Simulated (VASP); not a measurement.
## Dielectric calculation of TiO2 (part 1 of 2)

TiO2 (P3₁21, 9 atoms in the cell), computed with Kohn-Sham DFT of a periodic cell, PBE, VASP PAW PBE potentials, recommended, no spin polarisation (VASP 6.6.1).

The structure derives from a Materials Project entry. It belongs to a series of runs on one base structure; here: grid = ENCUT=400 k=4x4x3 EDIFF=1e-08 PREC=Accurate LREAL=False SIGMA=0.01.

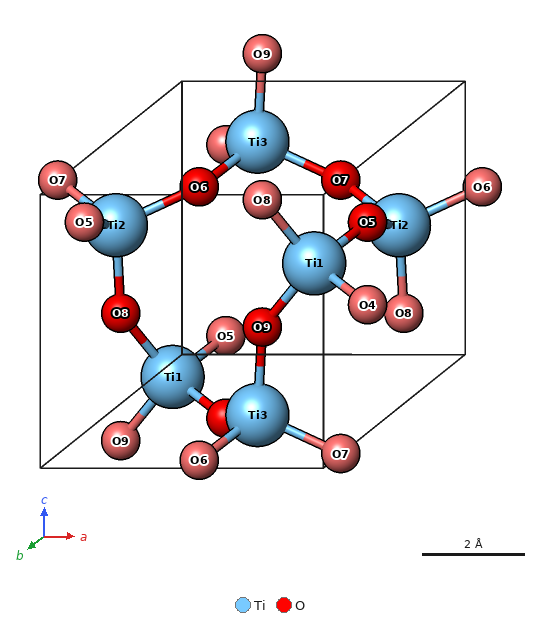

Fig. 1: The structure as given in the input (ball-and-stick view of the cell of the calculation, seen at an oblique angle; neighbours outside the cell are drawn fainter; atoms are numbered from 1 in the order of the input). Near neighbours in the crystal (not all of them lie inside the picture): Ti has 4 O at 1.81 to 1.82 Å; O has 2 Ti at 1.81 to 1.82 Å.

**INCAR**
```
SYSTEM = TiO2
ALGO = Normal
EDIFF = 1E-8
ENCUT = 400
GGA = PE
ISIF = 2
ISMEAR = 0
LASPH = .True.
LCHARG = .False.
LEPSILON = .True.
LREAL = .False.
LWAVE = .False.
NELM = 100
PREC = Accurate
SIGMA = 0.01
```

**KPOINTS**
```
k-points
0
Gamma
  4 4 3
  0 0 0
```

**POSCAR**
```
TiO2
1.0
    5.5822227355      0.0000000000      0.0000000000
   -2.7911113678      4.8343466985      0.0000000000
    0.0000000000      0.0000000000      6.0824678800
Ti O
3 6
Direct
    0.4669367500      0.0000000000      0.3333333333
    0.0000000000      0.4669367500      0.6666666667
    0.5330632500      0.5330632500      0.0000000000
    0.5810657200      0.8514331800      0.1206639333
    0.7296325400      0.1485668200      0.5460027333
    0.2703674600      0.4189342800      0.7873306000
    0.8514331800      0.5810657200      0.8793360667
    0.1485668200      0.7296325400      0.4539972667
    0.4189342800      0.2703674600      0.2126694000
```

Launched with:
```bash
cat potpaw_PBE.64/Ti_sv/POTCAR potpaw_PBE.64/O/POTCAR > POTCAR
mpirun -np 1 vasp_std > vasp.out
```

**OSZICAR**
```
N       E                     dE             d eps       ncg     rms          rms(c)
DAV:   1     0.926815413526E+03    0.92682E+03   -0.33102E+04   822   0.150E+03
DAV:   2     0.291018767823E+02   -0.89771E+03   -0.87862E+03  1035   0.489E+02
DAV:   3    -0.935094010978E+02   -0.12261E+03   -0.12228E+03  1009   0.189E+02
DAV:   4    -0.104134957870E+03   -0.10626E+02   -0.10617E+02  1276   0.505E+01
DAV:   5    -0.104715211308E+03   -0.58025E+00   -0.58017E+00  1124   0.912E+00    0.430E+01
DAV:   6    -0.813283619586E+02    0.23387E+02   -0.20617E+02  1215   0.105E+02    0.179E+01
DAV:   7    -0.806244683420E+02    0.70389E+00   -0.41491E+01  1108   0.385E+01    0.114E+01
DAV:   8    -0.806265649807E+02   -0.20966E-02   -0.57678E+00  1070   0.184E+01    0.388E+00
DAV:   9    -0.804746572328E+02    0.15191E+00   -0.14510E+00  1124   0.867E+00    0.109E+00
DAV:  10    -0.804913017637E+02   -0.16645E-01   -0.10010E-01   988   0.223E+00    0.333E-01
[... 210 further cycles ...]
RMM:  14    -0.137882684004E+01   -0.27530E-04   -0.14205E-04  2122   0.668E-03    0.580E-04
RMM:  15    -0.137882136541E+01    0.54746E-05   -0.13208E-04  2087   0.535E-03    0.207E-04
RMM:  16    -0.137882706141E+01   -0.56960E-05   -0.15260E-04  2147   0.454E-03    0.124E-04
RMM:  17    -0.137882136707E+01    0.56943E-05   -0.11578E-04  2150   0.409E-03    0.854E-05
RMM:  18    -0.137881207466E+01    0.92924E-05   -0.35773E-06  2137   0.386E-03    0.710E-05
RMM:  19    -0.137881644901E+01   -0.43744E-05   -0.32556E-05  2136   0.375E-03    0.434E-05
RMM:  20    -0.137881833727E+01   -0.18883E-05   -0.75743E-05  2143   0.369E-03    0.347E-05
RMM:  21    -0.137881851769E+01   -0.18042E-06   -0.27972E-05  2154   0.367E-03    0.183E-05
RMM:  22    -0.137881825477E+01    0.26291E-06   -0.83124E-05  2139   0.365E-03    0.186E-05
RMM:  23    -0.137881758855E+01    0.66622E-06   -0.34867E-05  2150   0.363E-03    0.929E-06
```

**Parts of OUTCAR**
```
SYSTEM = TiO2
   EDIFF = 1E-8
   ENCUT = 400
   GGA = PE
   ISIF = 2
   ISMEAR = 0
   LASPH = .True.
   LEPSILON = .True.
   LREAL = .False.
   NELM = 100
   PREC = Accurate

 Found      9 irreducible k-points:

 Following reciprocal coordinates:
            Coordinates               Weight
  0.000000  0.000000  0.000000      1.000000
  0.250000  0.000000  0.000000      6.000000
  0.500000  0.000000  0.000000      3.000000
  0.250000  0.250000  0.000000      6.000000
  0.000000  0.000000  0.333333      2.000000
  0.250000  0.000000  0.333333      6.000000
   k-points           NKPTS =      9   k-points in BZ     NKDIM =      9   number of bands    NBANDS=     43
   number of dos      NEDOS =    301   number of ions     NIONS =      9
   total plane-waves  NPLWV =  51840
   dimension x,y,z NGX =    36 NGY =   36 NGZ =   40
   dimension x,y,z NGXF=    72 NGYF=   72 NGZF=   80
   ions per type =               3   6
   NGX,Y,Z   is equivalent  to a cutoff of  10.72, 10.72, 10.93 a.u.
   NGXF,Y,Z  is equivalent  to a cutoff of  21.44, 21.44, 21.87 a.u.
 SYSTEM =  TiO2
   PREC   = accura    normal or accurate (medium, high low for compatibility)
   ISTART =      0    job   : 0-new  1-cont  2-samecut
   ICHARG =      2    charge: 1-file 2-atom 10-const
   ISPIN  =      1    spin polarized calculation?
   LNONCOLLINEAR =      F non collinear calculations
   LSORBIT =      F    spin-orbit coupling
   LASPH  =      T    aspherical Exc in radial PAW
   ENCUT  =  400.0 eV  29.40 Ry    5.42 a.u.   9.10  9.10  9.92*2*pi/ulx,y,z
   NELM   =    100;   NELMIN=  2; NELMDL= -5     # of ELM steps
   EDIFF  = 0.1E-07   stopping-criterion for ELM
   LREAL  =      F    real-space projection
   EDIFFG = 0.1E-06   stopping-criterion for IOM
   NSW    =      0    number of steps for IOM
   IBRION =     -1    ionic relax: 0-MD 1-quasi-New 2-CG
   NFREE  =      0    steps in history (QN), initial steepest desc. (CG)
   ISIF   =      2    stress and relaxation
   ISYM   =      2    0-nonsym 1-usesym 2-fastsym
   POTIM  = 0.5000    time-step for ionic-motion
   TEBEG  =    0.0;   TEEND  =   0.0 temperature during run
   PSTRESS=    0.0 pullay stress
   NELECT =      72.0000    total number of electrons
   NUPDOWN=      -1.0000    fix difference up-down
   EMIN   =  10.00;   EMAX   =-10.00  energy-range for DOS
   EFERMI =   0.00;   METHOD = LEGACY
   ISMEAR =     0;   SIGMA  =   0.01  broadening in eV -4-tet -1-fermi 0-gaus
   EFERMI_NEDOS =   21; number of points for ismear=-14 and -15
   IALGO  =     38    algorithm
   IMIX   =      4    mixing-type and parameters
     AMIX     =   0.40;   BMIX     =  1.00
     AMIX_MAG =   1.60;   BMIX_MAG =  1.00
  volume/ion in A,a.u.               =      18.24       123.08
  Fermi-wavevector in a.u.,A,eV,Ry     =   1.243877  2.350587 21.051339  1.547230
  Thomas-Fermi vector in A             =   2.378168
   LORBIT       =      0    0 simple, 1 ext, 2 COOP (PROOUT), +10 PAW based schemes
   GGA     = PE    functional components
   LHFCALC =     F    Hartree Fock is set to
   AEXX    =    0.0000 exact exchange contribution
   IVDW    =     0    specifies the selected vdW correction
   LEPSILON=     T    determine dielectric tensor
   LRPA    =     F    only Hartree local field effects (RPA)
 non-spin polarized calculation
 Gauss-broadening in eV      SIGMA  =   0.01
  energy-cutoff  :      400.00
  volume of cell :      164.14
 maximum number of plane-waves:      3006
   NGX = 19   NGY = 19   NGZ = 19

--------------------------------------- Ionic step        1  -------------------------------------------

 number of electron      72.0000019 magnetization

 E-fermi :  -0.9773     XC(G=0):  -8.0185     alpha+bet : -7.8714

 val. band max:       -1.0431052865   @ k =   0.5000   0.0000   0.0000
 cond. band min:       2.5852023435   @ k =   0.0000   0.0000   0.0000
 fundamental gap:      3.6283076300
 Fermi energy:        -0.9772616020

 k-point     1 :       0.0000    0.0000    0.0000
  band No.  band energies     occupation
      1     -56.3171      2.00000
      2     -56.3051      2.00000
      3     -56.3051      2.00000
      4     -32.7691      2.00000
      5     -32.7407      2.00000
      6     -32.7407      2.00000
      7     -32.7160      2.00000
      8     -32.7160      2.00000
      9     -32.6172      2.00000
     10     -32.6089      2.00000
     11     -32.6006      2.00000
     12     -32.6006      2.00000
     13     -17.0620      2.00000
     14     -16.5301      2.00000
     15     -16.5301      2.00000
     16     -16.3968      2.00000
     17     -16.3968      2.00000
     18     -16.3634      2.00000
     19      -3.8767      2.00000
     20      -3.8767      2.00000
     21      -3.8067      2.00000
     22      -3.6882      2.00000
     23      -3.6881      2.00000
     24      -3.5188      2.00000
     25      -3.4326      2.00000
     26      -3.2995      2.00000
     27      -3.2995      2.00000
     28      -2.2861      2.00000
     29      -2.2861      2.00000
     30      -2.1107      2.00000
     31      -1.9036      2.00000
     32      -1.8464      2.00000
     33      -1.8464      2.00000
     34      -1.3364      2.00000
     35      -1.3247      2.00000
     36      -1.3247      2.00000
     37       2.5852      0.00000
     38       3.1556      0.00000
     39       3.1556      0.00000
     40       3.5733      0.00000
     41       3.5733      0.00000
     42       3.7245      0.00000
     43       4.2501      0.00000

 k-point     2 :       0.2500    0.0000    0.0000
  band No.  band energies     occupation
      1     -56.3157      2.00000
      2     -56.3064      2.00000
      3     -56.3049      2.00000
      4     -32.7664      2.00000
      5     -32.7487      2.00000
      6     -32.7463      2.00000
      7     -32.7130      2.00000
      8     -32.7012      2.00000
      9     -32.6186      2.00000
     10     -32.6112      2.00000
     11     -32.6106      2.00000
     12     -32.5942      2.00000
     13     -16.9885      2.00000
     14     -16.5952      2.00000
     15     -16.5361      2.00000
     16     -16.3946      2.00000
     17     -16.3917      2.00000
     18     -16.3678      2.00000
     19      -3.8926      2.00000
     20      -3.8541      2.00000
     21      -3.7852      2.00000
     22      -3.6837      2.00000
     23      -3.6598      2.00000
     24      -3.5730      2.00000
     25      -3.3628      2.00000
     26      -3.2543      2.00000
     27      -3.2093      2.00000
     28      -2.5887      2.00000
     29      -2.3258      2.00000
     30      -2.2182      2.00000
     31      -1.9985      2.00000
     32      -1.8300      2.00000
     33      -1.6726      2.00000
     34      -1.5665      2.00000
     35      -1.3695      2.00000
     36      -1.1906      2.00000
     37       2.7596      0.00000
     38       3.0023      0.00000
     39       3.1346      0.00000
     40       3.4994      0.00000
     41       3.7589      0.00000
     42       4.1126      0.00000
     43       4.4780      0.00000

 k-point     3 :       0.5000    0.0000    0.0000
  band No.  band energies     occupation
      1     -56.3132      2.00000
      2     -56.3090      2.00000
      3     -56.3048      2.00000
      4     -32.7630      2.00000
      5     -32.7552      2.00000
      6     -32.7507      2.00000
      7     -32.7114      2.00000
      8     -32.6825      2.00000
      9     -32.6336      2.00000
     10     -32.6145      2.00000
     11     -32.6107      2.00000
     12     -32.5890      2.00000
     13     -16.8660      2.00000
     14     -16.7120      2.00000
     15     -16.5419      2.00000
     16     -16.3908      2.00000
     17     -16.3860      2.00000
     18     -16.3746      2.00000
     19      -3.8785      2.00000
     20      -3.8096      2.00000
     21      -3.7906      2.00000
     22      -3.7882      2.00000
     23      -3.6731      2.00000
     24      -3.6029      2.00000
     25      -3.1849      2.00000
     26      -3.0638      2.00000
     27      -3.0121      2.00000
     28      -2.8883      2.00000
     29      -2.5144      2.00000
     30      -2.3407      2.00000
     31      -2.0295      2.00000
     32      -1.8420      2.00000
     33      -1.8143      2.00000
     34      -1.8074      2.00000
     35      -1.2081      2.00000
     36      -1.0431      2.00000
     37       2.8153      0.00000
     38       2.8178      0.00000
     39       3.1300      0.00000
     40       3.7480      0.00000
     41       4.2147      0.00000
     42       4.3514      0.00000
     43       4.5740      0.00000

 k-point     4 :       0.2500    0.2500    0.0000
  band No.  band energies     occupation
      1     -56.3133      2.00000
      2     -56.3091      2.00000
      3     -56.3048      2.00000
      4     -32.7631      2.00000
      5     -32.7540      2.00000
      6     -32.7531      2.00000
      7     -32.7094      2.00000
      8     -32.6800      2.00000
      9     -32.6401      2.00000
     10     -32.6116      2.00000
     11     -32.6110      2.00000
     12     -32.5883      2.00000
     13     -16.8713      2.00000
     14     -16.6963      2.00000
     15     -16.5573      2.00000
     16     -16.3865      2.00000
     17     -16.3862      2.00000
     18     -16.3744      2.00000
     19      -3.8735      2.00000
     20      -3.8170      2.00000
     21      -3.7605      2.00000
     22      -3.7352      2.00000
     23      -3.7112      2.00000
     24      -3.6417      2.00000
     25      -3.3050      2.00000
     26      -3.0477      2.00000
     27      -3.0013      2.00000
     28      -2.6902      2.00000
     29      -2.6164      2.00000
     30      -2.2783      2.00000
     31      -2.1016      2.00000
     32      -1.9345      2.00000
     33      -1.9235      2.00000
     34      -1.4692      2.00000
     35      -1.2823      2.00000
     36      -1.1197      2.00000
     37       2.7373      0.00000
     38       3.0201      0.00000
     39       3.1509      0.00000
     40       3.7189      0.00000
     41       4.0475      0.00000
     42       4.2584      0.00000
     43       4.4675      0.00000
```

The VASP run behind this (9 atoms in its input) needed 11 min of wall time on one MPI rank of Intel Xeon 6975P-C (Granite Rapids). The host was shared with other jobs.
